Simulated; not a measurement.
# Tl_Al (+1) in a 72-atom cell of AlN (P6_3mc)

One charge state (+1) of a substitutional impurity in AlN (P6_3mc), run in a cell of 72 host atoms with 1 Al taken out and 1 Tl put in.

Method: plane-wave PAW DFT, r2SCAN; relaxation and single points of a defect supercell at fixed charge in a uniform background.

**1. The structure**

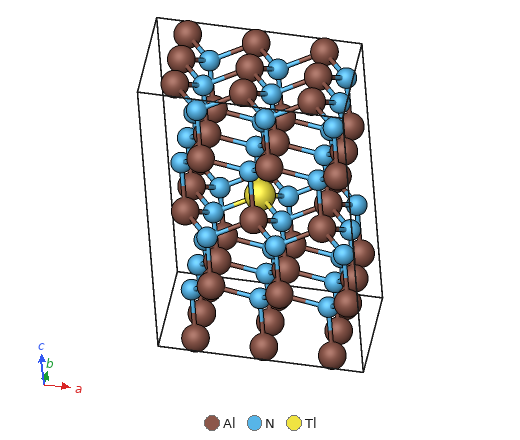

The cell as given, slightly off an axis (aluminium brown, nitrogen blue, thallium yellow). Some periodic images of atoms are drawn too.

The cell holds 72 atoms: 35 Al, 36 N and 1 Tl. Its edges and angles: a = 9.320 Å, b = 9.320 Å, c = 9.956 Å, α = 90.0°, β = 90.0°, γ = 120.0°. It derives from AlN (space group P6_3mc). Nearest the centre at fractional (0.444, 0.556, 0.500): Tl34 at 0.00 Å, N11 at 1.89 Å, N43 at 1.89 Å, N35 at 1.89 Å, N40 at 1.90 Å, Al9 at 3.07 Å, Al13 at 3.07 Å, Al41 at 3.07 Å. The cell carries charge +1.

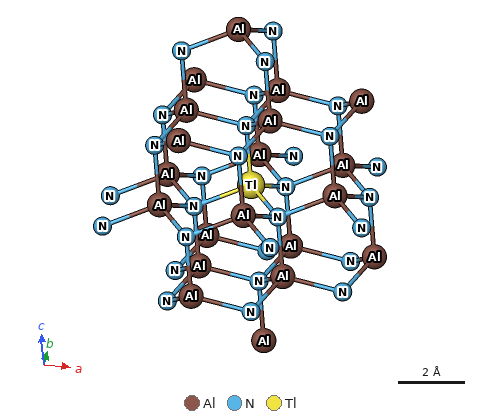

The atoms within 5 Å of the centre.

As a file:

```xyz
72
Lattice="9.3196 0.0000 0.0000 -4.6598 8.0710 0.0000 0.0000 0.0000 9.9565" Properties=species:S:1:pos:R:3 pbc="T T T"
Al    1.5533    0.8968    2.4852
Al    0.0000    1.7936    4.9743
N     1.5533    0.8968    4.3848
N     0.0000    1.7936    1.8957
Al    1.5533    0.8968    7.4634
Al    0.0000    1.7936    9.9525
N     1.5533    0.8968    9.3631
N     0.0000    1.7936    6.8739
Al    0.0000    3.5871    2.4852
Al   -1.5533    4.4839    4.9743
N     0.0000    3.5871    4.3848
N    -1.5533    4.4839    1.8957
Al    0.0000    3.5871    7.4634
Al   -1.5533    4.4839    9.9525
N     0.0000    3.5871    9.3631
N    -1.5533    4.4839    6.8739
Al   -1.5533    6.2774    2.4852
Al   -3.1065    7.1742    4.9743
N    -1.5533    6.2774    4.3848
N    -3.1065    7.1742    1.8957
Al   -1.5533    6.2774    7.4634
Al   -3.1065    7.1742    9.9525
N    -1.5533    6.2774    9.3631
N    -3.1065    7.1742    6.8739
Al    4.6598    0.8968    2.4852
Al    3.1065    1.7936    4.9743
N     4.6598    0.8968    4.3848
N     3.1065    1.7936    1.8957
Al    4.6598    0.8968    7.4634
Al    3.1065    1.7936    9.9525
N     4.6598    0.8968    9.3631
N     3.1065    1.7936    6.8739
Al    3.1065    3.5871    2.4852
Tl    1.5533    4.4839    4.9743
N     3.1065    3.5871    4.3848
N     1.5533    4.4839    1.8957
Al    3.1065    3.5871    7.4634
Al    1.5533    4.4839    9.9525
N     3.1065    3.5871    9.3631
N     1.5533    4.4839    6.8739
Al    1.5533    6.2774    2.4852
Al    0.0000    7.1742    4.9743
N     1.5533    6.2774    4.3848
N     0.0000    7.1742    1.8957
Al    1.5533    6.2774    7.4634
Al    0.0000    7.1742    9.9525
N     1.5533    6.2774    9.3631
N     0.0000    7.1742    6.8739
Al    7.7663    0.8968    2.4852
Al    6.2130    1.7936    4.9743
N     7.7663    0.8968    4.3848
N     6.2130    1.7936    1.8957
Al    7.7663    0.8968    7.4634
Al    6.2130    1.7936    9.9525
N     7.7663    0.8968    9.3631
N     6.2130    1.7936    6.8739
Al    6.2130    3.5871    2.4852
Al    4.6598    4.4839    4.9743
N     6.2130    3.5871    4.3848
N     4.6598    4.4839    1.8957
Al    6.2130    3.5871    7.4634
Al    4.6598    4.4839    9.9525
N     6.2130    3.5871    9.3631
N     4.6598    4.4839    6.8739
Al    4.6598    6.2774    2.4852
Al    3.1065    7.1742    4.9743
N     4.6598    6.2774    4.3848
N     3.1065    7.1742    1.8957
Al    4.6598    6.2774    7.4634
Al    3.1065    7.1742    9.9525
N     4.6598    6.2774    9.3631
N     3.1065    7.1742    6.8739
```

Screening for the image-charge correction: ε∞ = (4.49, 4.49, 4.72), ε0 = (8.15, 8.15, 9.65), computed on the host (DFPT, PBEsol, on the r2SCAN cell), and a cell off the functional's own equilibrium shifts the ionic part.

The cell's shortest repeat is 9.3 Å.

The total moment is held at 1 μB.

**2. Geometry, r2SCAN**

Random displacements of about 0.05 Å break the site symmetry at the start, so that the relaxation can reach a distorted minimum if there is one. Forces are taken at one point at (¼, ¼, ¼). The cell holds 1 electron fewer than the neutral one, with a uniform background that keeps it neutral on the whole. The electron count is odd, so at least one spin is unpaired; this run locks the moment at 1 μB.

qp1_M1.relax/input.yaml

```yaml
crystal:
  lattice:
    - [9.31956554, 9.0e-08, 0.0]
    - [-4.65978284, 8.07098046, 0.0]
    - [0.0, 0.0, 9.95647772]
  atoms:
    - { symbol: Al, position: [0.22222222, 0.11111111, 0.24960167] }
    - { symbol: Al, position: [0.11111111, 0.22222222, 0.49960167] }
    - { symbol: "N", position: [0.22222222, 0.11111111, 0.44039833] }
    - { symbol: "N", position: [0.11111111, 0.22222222, 0.19039833] }
    - { symbol: Al, position: [0.22222222, 0.11111111, 0.74960167] }
    - { symbol: Al, position: [0.11111111, 0.22222222, 0.99960167] }
    - { symbol: "N", position: [0.22222222, 0.11111111, 0.94039833] }
    - { symbol: "N", position: [0.11111111, 0.22222222, 0.69039833] }
    - { symbol: Al, position: [0.22222222, 0.44444444, 0.24960167] }
    - { symbol: Al, position: [0.11111111, 0.55555556, 0.49960167] }
    - { symbol: "N", position: [0.22222222, 0.44444444, 0.44039833] }
    - { symbol: "N", position: [0.11111111, 0.55555556, 0.19039833] }
    - { symbol: Al, position: [0.22222222, 0.44444444, 0.74960167] }
    - { symbol: Al, position: [0.11111111, 0.55555556, 0.99960167] }
    - { symbol: "N", position: [0.22222222, 0.44444444, 0.94039833] }
    - { symbol: "N", position: [0.11111111, 0.55555556, 0.69039833] }
    - { symbol: Al, position: [0.22222222, 0.77777778, 0.24960167] }
    - { symbol: Al, position: [0.11111111, 0.88888889, 0.49960167] }
    - { symbol: "N", position: [0.22222222, 0.77777778, 0.44039833] }
    - { symbol: "N", position: [0.11111111, 0.88888889, 0.19039833] }
    - { symbol: Al, position: [0.22222222, 0.77777778, 0.74960167] }
    - { symbol: Al, position: [0.11111111, 0.88888889, 0.99960167] }
    - { symbol: "N", position: [0.22222222, 0.77777778, 0.94039833] }
    - { symbol: "N", position: [0.11111111, 0.88888889, 0.69039833] }
    - { symbol: Al, position: [0.55555556, 0.11111111, 0.24960167] }
    - { symbol: Al, position: [0.44444444, 0.22222222, 0.49960167] }
    - { symbol: "N", position: [0.55555556, 0.11111111, 0.44039833] }
    - { symbol: "N", position: [0.44444444, 0.22222222, 0.19039833] }
    - { symbol: Al, position: [0.55555556, 0.11111111, 0.74960167] }
    - { symbol: Al, position: [0.44444444, 0.22222222, 0.99960167] }
    - { symbol: "N", position: [0.55555556, 0.11111111, 0.94039833] }
    - { symbol: "N", position: [0.44444444, 0.22222222, 0.69039833] }
    - { symbol: Al, position: [0.55555556, 0.44444444, 0.24960167] }
    - { symbol: Tl, position: [0.44444444, 0.55555556, 0.49960167] }
    - { symbol: "N", position: [0.55555556, 0.44444444, 0.44039833] }
    - { symbol: "N", position: [0.44444444, 0.55555556, 0.19039833] }
    - { symbol: Al, position: [0.55555556, 0.44444444, 0.74960167] }
    - { symbol: Al, position: [0.44444444, 0.55555556, 0.99960167] }
    - { symbol: "N", position: [0.55555556, 0.44444444, 0.94039833] }
    - { symbol: "N", position: [0.44444444, 0.55555556, 0.69039833] }
    - { symbol: Al, position: [0.55555556, 0.77777778, 0.24960167] }
    - { symbol: Al, position: [0.44444444, 0.88888889, 0.49960167] }
    - { symbol: "N", position: [0.55555556, 0.77777778, 0.44039833] }
    - { symbol: "N", position: [0.44444444, 0.88888889, 0.19039833] }
    - { symbol: Al, position: [0.55555556, 0.77777778, 0.74960167] }
    - { symbol: Al, position: [0.44444444, 0.88888889, 0.99960167] }
    - { symbol: "N", position: [0.55555556, 0.77777778, 0.94039833] }
    - { symbol: "N", position: [0.44444444, 0.88888889, 0.69039833] }
    - { symbol: Al, position: [0.88888889, 0.11111111, 0.24960167] }
    - { symbol: Al, position: [0.77777778, 0.22222222, 0.49960167] }
    - { symbol: "N", position: [0.88888889, 0.11111111, 0.44039833] }
    - { symbol: "N", position: [0.77777778, 0.22222222, 0.19039833] }
    - { symbol: Al, position: [0.88888889, 0.11111111, 0.74960167] }
    - { symbol: Al, position: [0.77777778, 0.22222222, 0.99960167] }
    - { symbol: "N", position: [0.88888889, 0.11111111, 0.94039833] }
    - { symbol: "N", position: [0.77777778, 0.22222222, 0.69039833] }
    - { symbol: Al, position: [0.88888889, 0.44444444, 0.24960167] }
    - { symbol: Al, position: [0.77777778, 0.55555556, 0.49960167] }
    - { symbol: "N", position: [0.88888889, 0.44444444, 0.44039833] }
    - { symbol: "N", position: [0.77777778, 0.55555556, 0.19039833] }
    - { symbol: Al, position: [0.88888889, 0.44444444, 0.74960167] }
    - { symbol: Al, position: [0.77777778, 0.55555556, 0.99960167] }
    - { symbol: "N", position: [0.88888889, 0.44444444, 0.94039833] }
    - { symbol: "N", position: [0.77777778, 0.55555556, 0.69039833] }
    - { symbol: Al, position: [0.88888889, 0.77777778, 0.24960167] }
    - { symbol: Al, position: [0.77777778, 0.88888889, 0.49960167] }
    - { symbol: "N", position: [0.88888889, 0.77777778, 0.44039833] }
    - { symbol: "N", position: [0.77777778, 0.88888889, 0.19039833] }
    - { symbol: Al, position: [0.88888889, 0.77777778, 0.74960167] }
    - { symbol: Al, position: [0.77777778, 0.88888889, 0.99960167] }
    - { symbol: "N", position: [0.88888889, 0.77777778, 0.94039833] }
    - { symbol: "N", position: [0.77777778, 0.88888889, 0.69039833] }
  host:
    repeats: [3, 3, 2]
    atoms:
      - { symbol: Al, position: [0.66666667, 0.33333333, 0.49920333] }
      - { symbol: Al, position: [0.33333333, 0.66666667, 0.99920333] }
      - { symbol: "N", position: [0.66666667, 0.33333333, 0.88079667] }
      - { symbol: "N", position: [0.33333333, 0.66666667, 0.38079667] }
total_charge: 1
basis:
  ecutwfc: 500
  xc_grid: 2
hamiltonian:
  xc: r2scan
  pseudopotentials: { kind: paw, paw: { folder: soft_1 } }
kpoints:
  mp_grid: { grid: [1, 1, 1], shift: [0.25, 0.25, 0.25] }
magnetization:
  spin_polarized: true
  initial_magnetization: 1
  spin_locking: { lock_magnetization: hard }
scf:
  occupations: { method: fixed }
  max_iter: 60
output:
  forces: true
  charged_corrections:
    epsilon: [4.49, 4.49, 4.72]
    static_epsilon: [8.15, 8.15, 9.65]
    defect_position: [0.444444, 0.555556, 0.499602]
relax:
  f_tol: 0.02
  max_steps: 80
  random_displacement: { amplitude: 0.05, seed: 4940 }
checkpoint:
  write: "../qp1_M1.relax.run"
  compress: false
  write_wavefunctions: true
  write_every: 100000
```

The run is started by

```sh
> dft run input.yaml --threads 4 --pin off --max-ram 15073MiB --backend cpu --events-out ev --progress --plain --runs-dir out
```

Numbers of over 12 decimals in the logs are rounded to 6 here.

The program printed:

```text
[... repeated set-up lines and file paths are left out, and long positions are rounded to six places ...]
Warning: This run holds its total moment fixed (magnetization.spin_locking.lock_magnetization: hard) and mixes its density by anderson or broyden (scf.mixing.algorithm, typed or taken by auto). [...]
Engine: dft, aarch64-unknown-linux-gnu
Pseudopotentials: kind: paw
Pseudopotential: Al, paw, valence charge 3, recommended cutoff 500 eV (meta_gga), soft_1/Al.paw
Pseudopotential: N, paw, valence charge 5, recommended cutoff 500 eV (meta_gga), soft_1/N.paw
Pseudopotential: Tl, paw, valence charge 13, recommended cutoff 500 eV (meta_gga), soft_1/Tl.paw
Functional definition: r2SCAN
  parameter k0 = 0.174
  parameter k1 = 0.065
  parameter a1 = 4.9479
  exchange = r2scan_x(k0 = k0, k1 = k1, a1 = a1)
  correlation = r2scan_c
Crystal: 72 atoms, lattice volume = 748.907 Å³
Basis set: ecut = 500 eV, 18913 PW (Γ), exchange–correlation on 144×144×150 points (8 copies of the dense FFT grid, shifted against one another)
Bands: 221, of which v1, the nominal top of the filled ones, is band 149 counted from 1 (148 counted from 0)
Symmetry: 1 space group operations
k-points: 1
Non-local potential: Al, projectors of the file, l = 0: 2, l = 1: 2, l = 2: 1
Non-local potential: N, projectors of the file, l = 0: 2, l = 1: 2, l = 2: 1
Non-local potential: Tl, projectors of the file, l = 0: 2, l = 1: 2, l = 2: 2, l = 3: 1
PAW form: soft (Blöchl's): semilocal exchange-correlation on the pseudo side does not see the compensation charge
PAW frozen core: Al, regenerated for the run's functional (the file was generated under x = pbe(κ = 0.804, μ = 0.219515), c = pbe(β = 0.066725))
PAW frozen core: N, regenerated for the run's functional (the file was generated under x = pbe(κ = 0.804, μ = 0.219515), c = pbe(β = 0.066725))
PAW frozen core: Tl, regenerated for the run's functional (the file was generated under x = pbe(κ = 0.804, μ = 0.219515), c = pbe(β = 0.066725))
PAW one-centre angular grid: Al, 302 points (default); XC on 160 Gauss nodes
PAW one-centre angular grid: N, 302 points (default); XC on 160 Gauss nodes
PAW one-centre angular grid: Tl, 590 points (default); XC on 160 Gauss nodes
Initial density: superposition of atomic densities (chi_scale 0.1, normalization cell, long waves kept (reshape's long-wave potential 0.34 eV rms))
Starting moments: Σ|m| = 1 μB on 72 of 72 sites
Initial wavefunctions: pseudopotential atomic-orbital guess
Functional: x = r2scan, c = r2scan; τ floored in thin density (d = 2e-4 eV/Å³)
SCF iter   1: F=—  HF=-44381.240085 eV  |F-HF|=—  |Δ(HF+E_count)|=         —  Δρ=6.88e-2 (↑6.88e-2 ↓6.76e-2)  dr2=1.73e2  dr2_τ=4.91e0  dr2_m=4.45e-2  M=1.000 μB ∫|m|=1.004 μB  β_m=1.20  ethr=3.10e-3  ⟨swp⟩=4.0  Hψ=1512  notcnv=0  defer=134
preconditioner: auto → Resta (q_TF=auto, 2.339 Å⁻¹)  ε∞=3.3  [insulator: Δε(μ)=0.032 eV  Ē_g=15.426 eV  n_scr=162 (ndim 8)  ℏωp=23.4 eV  f_vac=0.000  ε∞_Penn≈3.3]
spin=Collinear: Resta preconditioning applied to the charge; magnetization (m = ρ↑ − ρ↓) channel mixes plain (no charge-response kernel on spin).
SCF iter   2: F=—  HF=-44346.348668 eV  |F-HF|=—  |Δ(HF+E_count)|=    3.49e1  Δρ=3.54e-2 (↑3.54e-2 ↓3.52e-2)  dr2=4.69e1  dr2_τ=3.84e-1  dr2_m=2.06e-2  M=1.000 μB ∫|m|=1.151 μB  β_m=1.20  ethr=3.10e-3  ⟨swp⟩=3.0  Hψ=770  notcnv=0  defer=139  κ⁻¹=1.0e0(r=1)
SCF iter   3: F=—  HF=-44341.571947 eV  |F-HF|=—  |Δ(HF+E_count)|=    4.78e0  Δρ=1.83e-2 (↑1.76e-2 ↓1.83e-2)  dr2=6.11e0  dr2_τ=6.56e-2  dr2_m=4.55e-2  M=1.000 μB ∫|m|=1.248 μB  β_m=1.20  ethr=3.10e-3  ⟨swp⟩=3.0  Hψ=621  notcnv=0  defer=138  κ⁻¹=6.7e-2(r=2)
SCF iter   4: F=—  HF=-44342.152080 eV  |F-HF|=—  |Δ(HF+E_count)|=   5.80e-1  Δρ=1.23e-2 (↑1.23e-2 ↓1.22e-2)  dr2=2.32e0  dr2_τ=3.34e-2  dr2_m=2.12e-3  M=1.000 μB ∫|m|=1.174 μB  β_m=1.20  ethr=2.06e-3  ⟨swp⟩=2.0  Hψ=467  notcnv=0  defer=140  κ⁻¹=8.6e-3(r=3)
[...]
Magnetization: 1.0000 μB (149.0000 up, 148.0000 down)
Absolute magnetization: 1.2007 μB (∫|ρ↑−ρ↓|, with the PAW one-centre terms)
Spin contamination: 0.0061 ħ² per cell (⟨S²⟩ above its minimum at these occupations)
Per-site moments (μB) at R_I (Å): [(0.000115687, 0.776551), (-7.174670752614757e-5, 0.762572), (0.00514834, 0.776388), [... 69 left out ...]
Free energy (F): -44347.556016 eV
Harris-Foulkes:  -44347.556016 eV  (|F-HF|=2.17e-9)
Internal energy: -44347.556016 eV  (E = F + TS)
E sigma→0 (E₀):  -44347.556016 eV
Fermi energy:    7.007180 (↑ 6.960235, ↓ 7.007180) eV
--- Per-component energies (eV) ---
  E_band       = 445.259437
  E_kinetic    = 5919.331849
  E_local      = -8618.834227  (includes V_loc(G=0)·N_el)
  E_nonlocal   = 1881.824477
  E_hartree    = 3250.321526
  E_xc         = -3594.448615
  E_vxc        = -4331.589405  (∫ρ·V_xc dr)
  E_paw        = -31524.298877  (= ΣΔE_a)
  E_vpaw       = -1139.601814  (= ΣTr[D̂ρ^β])
  E_aug_tail   = 0.000347  (compensation charges beyond the density's cutoff)
  E_vtau       = 233.485047  (kinetic-family band-sum trace: ∫τ·v_τ [+ j·A + Jᵃ·Aᵃ] dr)
  E_ewald      = -11659.323933
  E_core_change = -2.128563  (= ΣΔE_core)
  E_smearing   = -0.000000  (= −TS)
  E_closure    = -0.000000  (closes the sum)
  E_deformation_potential = 17.520294  (in the stress; not in F)
  Σ components = -44347.556016   (vs F -44347.556016, Δ=0.00e0)
--- Forces (eV/Å), atoms counted from 1 ---
  atom   1  Al    -0.00313183     0.00125086    -0.00362789
  atom   2  Al    -0.00049922     0.00773783    -0.00365937
  [... 6 atoms left out ...]
  atom   9  Al     0.00371794     0.00292660     0.00037063
  [... 1 atom left out ...]
  atom  11  N     -0.00219426    -0.00343193    -0.00505298
  [... 1 atom left out ...]
  atom  13  Al     0.00029249    -0.00069809     0.00375223
  [... 20 atoms left out ...]
  atom  34  Tl    -0.00128978     0.00273939     0.01711929
  atom  35  N      0.00316720    -0.00151511    -0.00573679
  [... 1 atom left out ...]
  atom  37  Al    -0.00399834     0.00126653     0.00781815
  [... 2 atoms left out ...]
  atom  40  N      0.00159218     0.00105495    -0.00761631
  atom  41  Al     0.00151870    -0.00766480    -0.00165807
  [... 1 atom left out ...]
  atom  43  N     -0.00010229    -0.00082193    -0.00374001
  [... 1 atom left out ...]
  atom  45  Al    -0.00086967    -0.00253088     0.00227460
  [... 27 atoms left out ...]
  max |Σ_I F_I| component: 5.66e-3 eV/Å
--- Charged-cell corrections in eV (Makov–Payne, q = +1.000 e, ε = [8.150, 8.150, 9.650]) ---
  F (periodic)     = -44347.556016  (uncorrected; the corrections below are reported, never added to it)
  E_corr1          = +0.262777  (monopole, q²α_M/2ε̄L, of the cell on which ε is isotropic)
  F Makov-Payne    = -44347.293239  (F + E_corr1; no measured alignment; for a localised charge, not one spread in a band: unchecked)
  no potential alignment in this run, which stands beside a crystal: run the host's input off dft write-host-input, and read the two finished runs by dft place-levels (neither reads a slab, a wire or a sheet, whose cell leaves a vacuum)
--- Band table (eV) ---
  k-point 0 ↑: bands = ["-8.6235", "-8.3412", "-8.1935", "-8.1582", [... 213 left out ...] "18.0976", "18.2476", "18.3101", "18.3271"]
  k-point 0 ↓: bands = ["-8.5246", "-8.2303", "-8.1692", "-8.0910", [... 213 left out ...] "18.1079", "18.2600", "18.3304", "18.3487"]
--- Relaxed structure (6 steps of the walk, 6 accepted, 0 SCFs on fresh bases) ---
  F+E_penalty+E_count = -44347.55601634 eV   max|allowed force component| = 1.714e-2 eV/Å
  atoms:
    - { symbol: Al, position: [0.222247, 0.111062, 0.250080] }
    - { symbol: Al, position: [0.106209, 0.216809, 0.501019] }
    [... 6 atoms left out ...]
    - { symbol: Al, position: [0.216810, 0.441859, 0.244666] }
    [... 1 atom left out ...]
    - { symbol: N, position: [0.191704, 0.428905, 0.433607] }
    [... 1 atom left out ...]
    - { symbol: Al, position: [0.214221, 0.440706, 0.756131] }
    [... 20 atoms left out ...]
    - { symbol: Tl, position: [0.443677, 0.556934, 0.495567] }
    - { symbol: N, position: [0.569775, 0.430979, 0.433925] }
    [... 1 atom left out ...]
    - { symbol: Al, position: [0.559825, 0.440831, 0.756330] }
    [... 2 atoms left out ...]
    - { symbol: N, position: [0.444978, 0.556080, 0.721514] }
    - { symbol: Al, position: [0.558767, 0.783745, 0.244534] }
    [... 1 atom left out ...]
    - { symbol: N, position: [0.571937, 0.809250, 0.433749] }
    [... 1 atom left out ...]
    - { symbol: Al, position: [0.560129, 0.786523, 0.756543] }
    [... 27 atoms left out ...]
[key lines of the parts left out:]
SCF converged after 2 iterations
```

Run time: 3.5 min. Hardware: 4 threads of Arm Neoverse V2, shared host; peak memory 2.8 GiB.

(Part 1 of 2 ends here.)

[Logs are printed without paths, hosts, clocks, repeated set-up lines and the standing remarks that a program may print on its own settings, such as how far it seeks lower states.]

[Hosts, paths, dates, database ids (printed as entryN), source tags and the programs' standing remarks are cut or masked in the printed files.]

[A defect's name tells the site on which it was built; relaxed atoms can leave that site.]

[For some hosts the program warned that the k-mesh of the response run may be too coarse for force constants and the static dielectric constant; such warnings are not shown here.]
